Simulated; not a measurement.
System: KNaH₂.

```
CELL_PARAMETERS angstrom
0.01748 -3.92764 0.00000
0.00000 0.00000 5.60978
-3.99267 0.01748 0.00000
ATOMIC_POSITIONS crystal
K 0.50000 0.00384 0.50000
Na 0.00000 0.50463 0.00000
H 0.00000 0.96996 0.00000
H 0.50000 0.52157 0.50000
```

Space group P2; a structure from a database of computed crystals, not necessarily the ambient phase; changed on purpose from its base cell (strained and moved within a subgroup).

Level of theory: DFT PBE, scalar-relativistic, plane waves, PAW.

What will maps of the valence pseudo-density and electron localisation function show?

Na–H (2.61 Å): the density is about 0.06 e/Å³ at the midpoint; the ELF climbs to about 1 towards the hydrogen: an ionic contact to a hydride ion.
K–H (2.71 Å): ρ at the midpoint is about 0.1 e/Å³; the ELF climbs to about 1 towards the hydrogen; an ionic contact to a hydride ion.
K–H (2.82 Å): the density is about 0.08 e/Å³ at the midpoint; the ELF climbs to about 1 towards the hydrogen (an ionic contact to a hydride ion).
K–H (2.90 Å): ρ is about 0.07 e/Å³ halfway; the ELF climbs to about 1 towards the hydrogen.

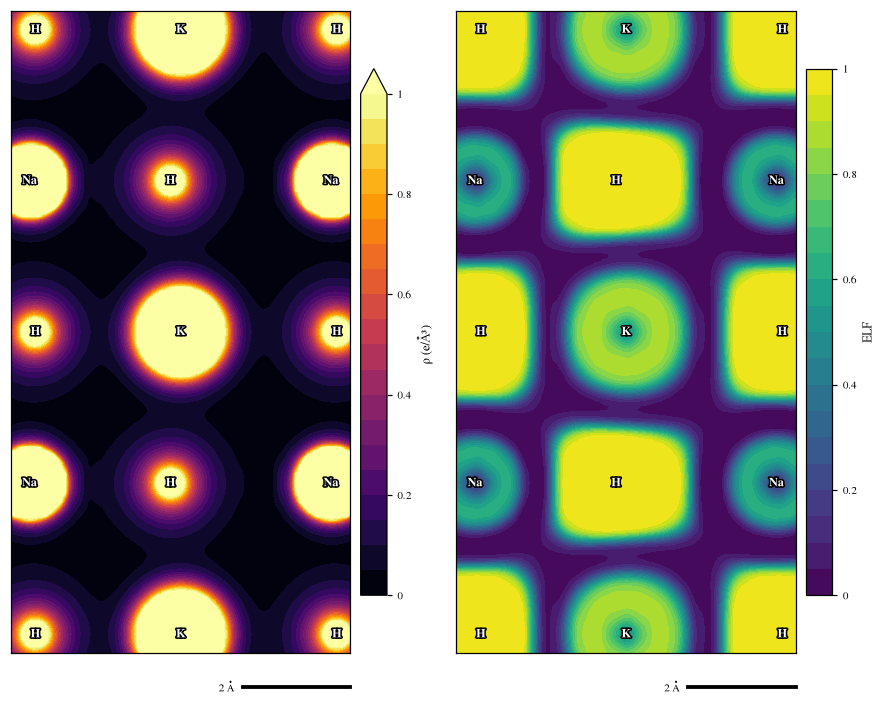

Computed valence pseudo-density and electron localisation function on the (101) plane of the conventional cell, in this order. 

Time and hardware: the PBE single point behind this (4 atoms in its input) needed 33 s on one thread (processor not recorded). Command: `dft run input.yaml --threads 1 --pin off --max-ram 1331MiB --backend cpu --events-out ev --progress --plain --runs-dir out`. The program was a development build.
